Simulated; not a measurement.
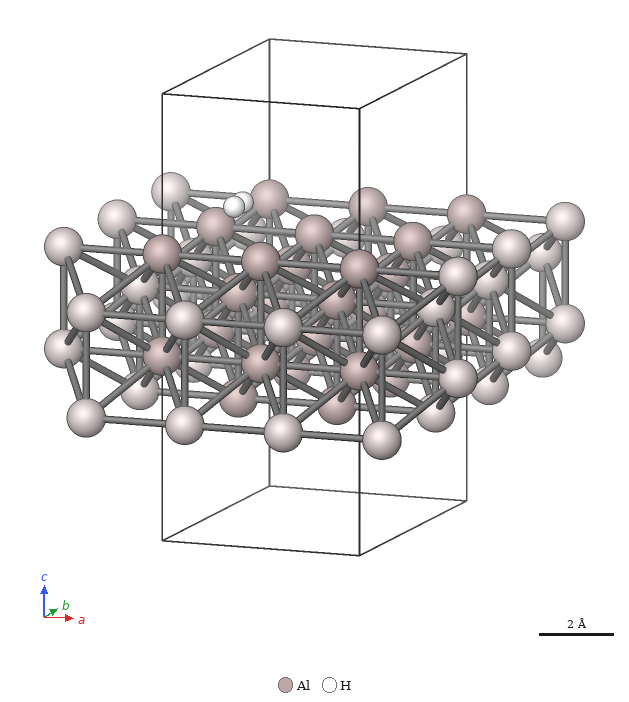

*The structure as given in the input (ball-and-stick view of the cell of the calculation, with the vacuum cut short, seen slightly off an axis; neighbours outside the cell are drawn fainter). An atom can appear more than once, as a periodic image.*

## Run report: Al$_{8}$H, single-point calculation

- system: Al$_{8}$H (slab, 18 atoms in the cell)
- method: DFT PBE, scalar-relativistic, plane waves, PAW, PAW set soft_1, no spin polarisation

The structure derives from an entry of the Crystallography Open Database.

## Input
```yaml
crystal:
  lattice:
    - [5.7135165837, 0.0, 0.0]
    - [0.0, 8.0801326415, 0.0]
    - [0.0, 0.0, 22.2432786975]
  atoms:
    - { symbol: Al, position: [0.25, 0.25, 0.179829604] }
    - { symbol: Al, position: [0.25, 0.75, 0.179829604] }
    - { symbol: Al, position: [0.75, 0.25, 0.179829604] }
    - { symbol: Al, position: [0.75, 0.75, 0.179829604] }
    - { symbol: Al, position: [0.0, 0.0, 0.2440458181] }
    - { symbol: Al, position: [0.0, 0.5, 0.2440458181] }
    - { symbol: Al, position: [0.5, 0.0, 0.2440458181] }
    - { symbol: Al, position: [0.5, 0.5, 0.2440458181] }
    - { symbol: Al, position: [0.25, 0.25, 0.3102598702] }
    - { symbol: Al, position: [0.25, 0.75, 0.3102598702] }
    - { symbol: Al, position: [0.75, 0.25, 0.3102598702] }
    - { symbol: Al, position: [0.75, 0.75, 0.3102598702] }
    - { symbol: Al, position: [0.0, 0.0, 0.370596386] }
    - { symbol: Al, position: [0.0, 0.5, 0.370596386] }
    - { symbol: Al, position: [0.5, 0.0, 0.370596386] }
    - { symbol: Al, position: [0.5, 0.5, 0.370596386] }
    - { symbol: H, position: [0.25, 0.209777888, 0.4195999531] }
    - { symbol: H, position: [0.25, 0.290222112, 0.4195999531] }
basis:
  ecutwfc: 420
kpoints:
  mp_grid: { grid: [5, 4, 1] }
hamiltonian:
  xc: pbe
  pseudopotentials: { kind: paw, paw: { folder: soft_1 } }
scf:
  occupations: { method: gaussian, width: 0.1 }
output:
  forces: true
  eigenvalues: true
  write_density: true
  write_potential: true
  elf: true
  volumetric_format: npy
efield:
  axis: 3
  dipole_correction: true
  ramp_width: 0.04
```

Hardware: 1 thread of Arm Neoverse V2, 24 GiB of memory available, shared host.

Run as:
```bash
dft run input.yaml --threads 1 --pin off --max-ram 3072MiB --backend cpu --events-out ev --progress --plain --runs-dir out
```

## What the program printed
```
Engine: dft, aarch64-unknown-linux-gnu
Pseudopotentials: kind: paw
Pseudopotential: Al, paw, valence charge 3, recommended cutoff 420 eV (normal), [file]
Pseudopotential: H, paw, valence charge 1, recommended cutoff 420 eV (normal), [file]
Functional definition: PBE
  parameter kappa = 0.804
  parameter beta = 0.06672455060314922
  exchange = pbe_x(kappa = kappa, mu = beta*pi^2/3)
  correlation = pbe_c(beta = beta)
Crystal: 18 atoms, lattice volume = 1026.883 Å³
Basis set: ecut = 420 eV, 20155 PW (Γ), exchange–correlation on 80×120×300 points (8 copies of the dense FFT grid, shifted against one another)
Bands: 43, of which v1, the nominal top of the filled ones, is band 25 counted from 1 (24 counted from 0)
Symmetry: 4 space group operations
Space group: Pmm2 (ITA 25), of the structure as read, at distance tolerance 1.0e-4 Å
k-points: 9 of 20
Non-local potential: Al, projectors of the file, l = 0: 2, l = 1: 2, l = 2: 1
Non-local potential: H, projectors of the file, l = 0: 2, l = 1: 1
PAW form: soft (Blöchl's): semilocal exchange-correlation on the pseudo side does not see the compensation charge
PAW one-centre angular grid: Al, 110 points (default); XC on 64 Gauss nodes
PAW one-centre angular grid: H, 110 points (default); XC on 64 Gauss nodes
Initial wavefunctions: pseudopotential atomic-orbital guess
Functional: x = pbe(κ = 0.804, μ = 0.2195149727645171), c = pbe(β = 0.06672455060314922)
SCF iter   1: F=—  HF=-8629.165616 eV  |F-HF|=—  |Δ(HF+E_count)|=         —  Δρ=2.26e-2  dr2=1.69e1  ethr=3.10e-3  p=-0.000 e·Å  D=-1.53e-8 V/Å  ΔV_dip=0.00 eV  dr2_dipole=8.60e-2  V_vac-E_F(+/−)=6.24/6.24 eV  ⟨swp⟩=8.9  Hψ=2412  notcnv=0
efield: sawtooth ramp at fractional position 0.7797 (placed from the atoms, in the widest stretch of the axis that holds none; the zero of the levels goes with the place), width 0.0400; the density the first Hamiltonian is built on has a dipole p = -0.000 e·Å; the dipole correction subtracts the counter field D = -1.53e-8 V/Å, which shifts the + side's vacuum level by +0.00 eV against the − side's; the planar-averaged density in the ramp window peaks in size at 5.9e-7 e/Å³
preconditioner: auto → LDOS  [metal: Δε(μ)=0.033 eV  Ē_g=6.526 eV  σ=0.100 eV  W_gap=0.18  n_scr=84 (ndim 8)  ℏωp=8.2 eV  f_vac=0.562  D(μ)=9.49/eV (n_scr^D=32)  β→1.0]
SCF iter   2: F=—  HF=-8625.498503 eV  |F-HF|=—  |Δ(HF+E_count)|=    3.67e0  Δρ=7.79e-3  dr2=1.58e0  ethr=3.10e-3  p=-0.026 e·Å  D=-4.52e-3 V/Å  ΔV_dip=0.10 eV  dr2_dipole=1.11e-1  V_vac-E_F(+/−)=3.96/3.86 eV  ⟨swp⟩=4.2  Hψ=964  notcnv=0  defer=76
SCF iter   3: F=—  HF=-8625.502214 eV  |F-HF|=—  |Δ(HF+E_count)|=   3.71e-3  Δρ=1.22e-3  dr2=4.72e-2  ethr=3.10e-3  p=0.032 e·Å  D=5.56e-3 V/Å  ΔV_dip=-0.12 eV  dr2_dipole=9.06e-4  V_vac-E_F(+/−)=4.15/4.27 eV  ⟨swp⟩=2.4  Hψ=551  notcnv=0  defer=80
SCF iter   4: F=—  HF=-8625.497033 eV  |F-HF|=—  |Δ(HF+E_count)|=   5.18e-3  Δρ=3.45e-4  dr2=2.89e-3  ethr=9.43e-5  p=0.018 e·Å  D=3.13e-3 V/Å  ΔV_dip=-0.07 eV  dr2_dipole=2.06e-4  V_vac-E_F(+/−)=4.05/4.12 eV  ⟨swp⟩=2.0  Hψ=617  notcnv=0  defer=80
SCF iter   5: F=—  HF=-8625.497751 eV  |F-HF|=—  |Δ(HF+E_count)|=   7.18e-4  Δρ=1.29e-4  dr2=4.81e-4  ethr=5.78e-6  p=0.022 e·Å  D=3.80e-3 V/Å  ΔV_dip=-0.08 eV  dr2_dipole=7.02e-6  V_vac-E_F(+/−)=4.01/4.09 eV  ⟨swp⟩=2.2  Hψ=556  notcnv=0  defer=80
SCF iter   6: F=—  HF=-8625.497772 eV  |F-HF|=—  |Δ(HF+E_count)|=   2.11e-5  Δρ=3.39e-5  dr2=2.89e-5  ethr=9.61e-7  p=0.020 e·Å  D=3.49e-3 V/Å  ΔV_dip=-0.08 eV  dr2_dipole=1.26e-7  V_vac-E_F(+/−)=4.01/4.09 eV  ⟨swp⟩=2.2  Hψ=533  notcnv=0  defer=80
SCF iter   7: F=—  HF=-8625.497613 eV  |F-HF|=—  |Δ(HF+E_count)|=   1.59e-4  Δρ=1.04e-5  dr2=3.28e-6  ethr=5.77e-8  p=0.020 e·Å  D=3.47e-3 V/Å  ΔV_dip=-0.08 eV  dr2_dipole=9.02e-10  V_vac-E_F(+/−)=4.01/4.09 eV  ⟨swp⟩=2.2  Hψ=591  notcnv=0  defer=80
SCF iter   8: F=—  HF=-8625.497614 eV  |F-HF|=—  |Δ(HF+E_count)|=   1.16e-6  Δρ=2.59e-6  dr2=1.23e-7  ethr=6.55e-9  p=0.020 e·Å  D=3.45e-3 V/Å  ΔV_dip=-0.08 eV  dr2_dipole=1.50e-9  V_vac-E_F(+/−)=4.01/4.08 eV  ⟨swp⟩=2.2  Hψ=516  notcnv=0  defer=80
SCF iter   9: F=-8625.497615 eV  HF=-8625.497615 eV  |F-HF|=2.48e-8  |Δ(HF+E_count)|=   2.50e-7  Δρ=7.03e-7  dr2=9.53e-9  ethr=2.00e-10  p=0.020 e·Å  D=3.44e-3 V/Å  ΔV_dip=-0.08 eV  dr2_dipole=5.50e-11  V_vac-E_F(+/−)=4.01/4.08 eV  ⟨swp⟩=31.8  Hψ=4246  notcnv=0
SCF 1 converged in 9 iterations: F = -8625.497615 eV  dr2 = 9.53e-9
  greatest PAW one-centre occupation: 0.486 electrons in one spin orbital (limit 2), on the Al atom at site 15 (counted from 0), in its partial waves of l = 0
```

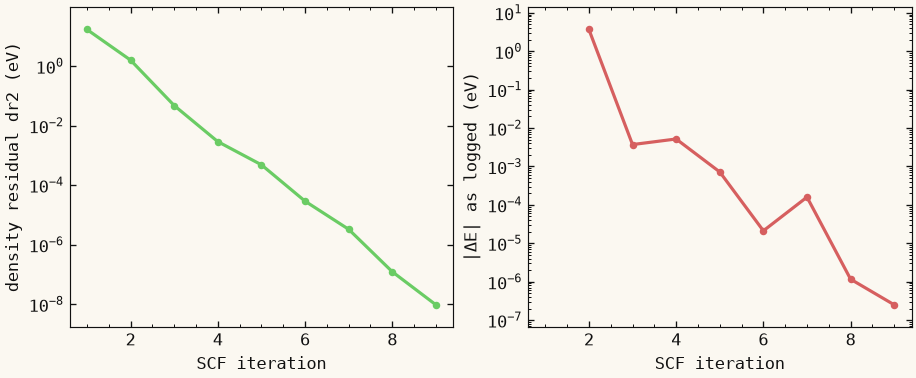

*Convergence of the self-consistent field: density residual dr2 and size of the energy change against the SCF iteration.*

The residual falls at every step.

```
SCF converged after 9 iterations
Free energy (F): -8625.497615 eV
Harris-Foulkes:  -8625.497615 eV  (|F-HF|=2.48e-8)
Internal energy: -8625.461278 eV  (E = F + TS)
E sigma→0 (E₀):  -8625.479446 eV
Entropy (-TS):   -0.036336 eV (-2.019 meV/atom)
Fermi energy:    -0.856160 eV
Dipole field:    D = 0.003439 V/Å  (p = 0.019517 e·Å, saw-weighted, corrected)
Work function:   Φ+ = 4.0081 eV   Φ− = 4.0846 eV
Levels:          The Fermi level and band energies are counted from a zero that moves with the ramp; work functions are not
--- Per-component energies (eV) ---
  E_band       = -250.156670
  E_kinetic    = 363.936241
  E_local      = -9437.991197  (includes V_loc(G=0)·N_el)
  E_nonlocal   = 164.838997
  E_hartree    = 4592.907560
  E_xc         = -605.725340
  E_vxc        = -469.171259  (∫ρ·V_xc dr)
  E_paw        = -7511.495708  (= ΣΔE_a)
  E_vpaw       = -57.651051  (= ΣTr[D̂ρ^β])
  E_aug_tail   = -0.002607  (compensation charges beyond the density's cutoff)
  E_efield     = 0.000034  (sawtooth field / dipole correction)
  E_vefield    = 0.068132  (∫n·V_field dr)
  E_ewald      = 3808.070743
  E_smearing   = -0.036336  (= −TS)
  E_closure    = -0.000000  (closes the sum)
  Σ components = -8625.497615   (vs F -8625.497615, Δ=0.00e0)
--- Forces (eV/Å), atoms counted from 1 ---
  atom   1  Al    -0.00000000    -0.00000000     0.22528093
  atom   2  Al    -0.00000000    -0.00000000     0.17374471
  atom   3  Al    -0.00000000     0.00000000     0.20088479
  atom   4  Al    -0.00000000    -0.00000000     0.17145163
  atom   5  Al    -0.01039760    -0.02903298    -0.25380493
  atom   6  Al    -0.01039760     0.02903298    -0.25380493
  atom   7  Al     0.01039760    -0.02903298    -0.25380493
  atom   8  Al     0.01039760     0.02903298    -0.25380493
  atom   9  Al     0.00000000    -0.00000000    -0.55421511
  atom  10  Al     0.00000000    -0.00000000    -0.01275214
  atom  11  Al    -0.00000000    -0.00000000     0.07230487
  atom  12  Al     0.00000000     0.00000000    -0.02146161
  atom  13  Al    -0.14411886    -0.25673197    -0.11580957
  atom  14  Al    -0.14411886     0.25673197    -0.11580957
  atom  15  Al     0.14411886    -0.25673197    -0.11580957
  atom  16  Al     0.14411886     0.25673197    -0.11580957
  atom  17  H      0.00000000    -5.50561328     0.61160831
  atom  18  H     -0.00000000     5.50561328     0.61160831
  max |Σ_I F_I| component: 3.30e-6 eV/Å
--- Band table (eV; the first three rows and the last of 9) ---
  k-point 0: bands = ["-11.2087", "-9.8730", "-8.9369", "-8.8072", "-8.2038", "-6.6953", "-6.6231", "-6.5038", "-6.3383", "-5.1142", "-4.6895", "-4.6405", "-4.4439", "-4.3050", "-4.2664", "-4.1086", "-3.2909", "-2.9991", "-2.9722", "-2.5526", "-2.5358", "-2.2198", "-1.6390", "-1.5951", "-1.3455", "-1.0934", "-0.8823", "-0.7283", "0.2965", "0.3679", "0.6326", "0.9149", "1.0517", "1.0819", "1.0881", "1.1532", "1.2104", "1.5806", "2.0255", "2.2309", "2.6092", "2.7143", "2.7849"]
  k-point 1: bands = ["-11.0790", "-10.0815", "-9.5331", "-8.1983", "-7.8096", "-7.0551", "-6.5594", "-6.4586", "-5.4836", "-5.4797", "-5.4254", "-5.0480", "-4.3964", "-4.1396", "-4.0864", "-3.5963", "-3.4790", "-3.4725", "-2.9498", "-2.8373", "-2.4396", "-2.0631", "-1.8951", "-1.0100", "-0.9820", "-0.9444", "-0.8369", "-0.1791", "-0.1270", "0.0775", "0.1591", "0.3118", "0.4993", "0.8766", "1.0163", "1.6261", "1.8391", "1.8524", "2.1094", "2.1547", "2.3360", "2.3449", "2.6190"]
  k-point 2: bands = ["-10.7961", "-10.5349", "-9.5979", "-8.1481", "-7.6677", "-6.1665", "-6.1388", "-6.1078", "-6.1006", "-6.0927", "-5.9799", "-5.0830", "-4.7969", "-3.8072", "-3.7909", "-3.7431", "-3.6843", "-3.4746", "-3.0841", "-2.1438", "-1.9483", "-1.8263", "-1.8192", "-1.7539", "-1.6767", "-0.7397", "-0.7058", "-0.6339", "-0.5807", "0.2306", "0.5530", "0.7435", "0.7668", "0.8301", "0.9056", "1.0919", "1.3679", "2.1617", "2.2418", "2.2495", "2.3761", "2.6022", "2.6424"]
  k-point 8: bands = ["-10.3033", "-9.8176", "-9.4566", "-8.9262", "-8.7171", "-7.4373", "-7.1786", "-6.5551", "-6.2866", "-5.4020", "-5.3449", "-4.5515", "-4.5260", "-4.3760", "-4.1366", "-3.5112", "-3.3239", "-2.7992", "-2.5766", "-2.0116", "-2.0086", "-1.9633", "-1.7825", "-1.4909", "-1.2210", "-0.4978", "-0.4074", "0.3236", "0.3773", "0.5812", "0.5824", "0.9480", "1.2040", "1.6048", "1.6287", "1.7166", "2.0553", "2.2389", "2.2859", "2.7399", "2.7870", "2.9888", "3.0252"]
```

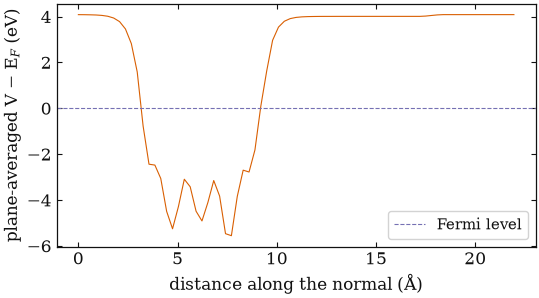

*Plane average of the electrostatic potential energy of an electron across the cell, from the Fermi level.*

The vacuum level lies 4.01 eV above the Fermi level on the upper side and 4.08 eV on the lower.

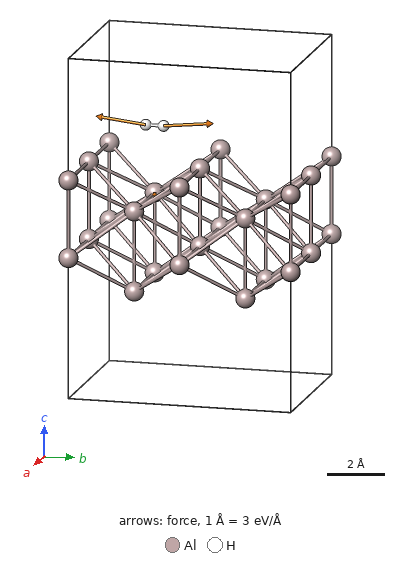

*Forces on the atoms as orange arrows (ball-and-stick view of the cell of the calculation, with the vacuum cut short, seen slightly off an axis); the smallest are left out.*

The largest act on H17, H18 (5.54 eV/Å). Atoms are counted from 1 in the order of the input and aren't labelled in the picture. The geometry is not a stationary point of this energy.

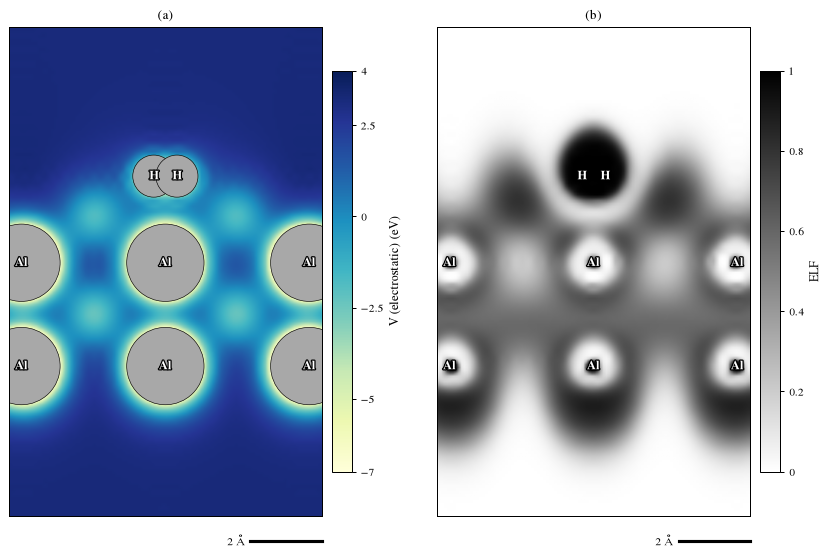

*(a) electrostatic potential (local pseudopotential plus Hartree) felt by an electron; (b) electron localisation function on the (100) plane of the calculation cell, a cut from vacuum to vacuum. Grey discs, where drawn, cover atomic cores.*

Atoms in the plane: Al and H. Al–Al (2.90 Å): the ELF is about 0.60 at the midpoint. Core electrons are frozen (PAW), so the fields are smoothed inside the atomic spheres.

## Results in brief

| quantity | value |
| --- | --- |
| outcome | converged |
| electrons treated | 50 |
| free energy | −8625.4976 eV |
| work function, top face | 4.01 eV |
| work function, bottom face | 4.08 eV |
| Fermi energy | −0.856 eV |
| gap on the k-point mesh | none (metallic) |
| work function (upper face) | 4.01 eV |
| largest force (length of the vector) | 5.539 eV/Å |
| wall time | 44 s |
| peak memory | 0.93 GiB |
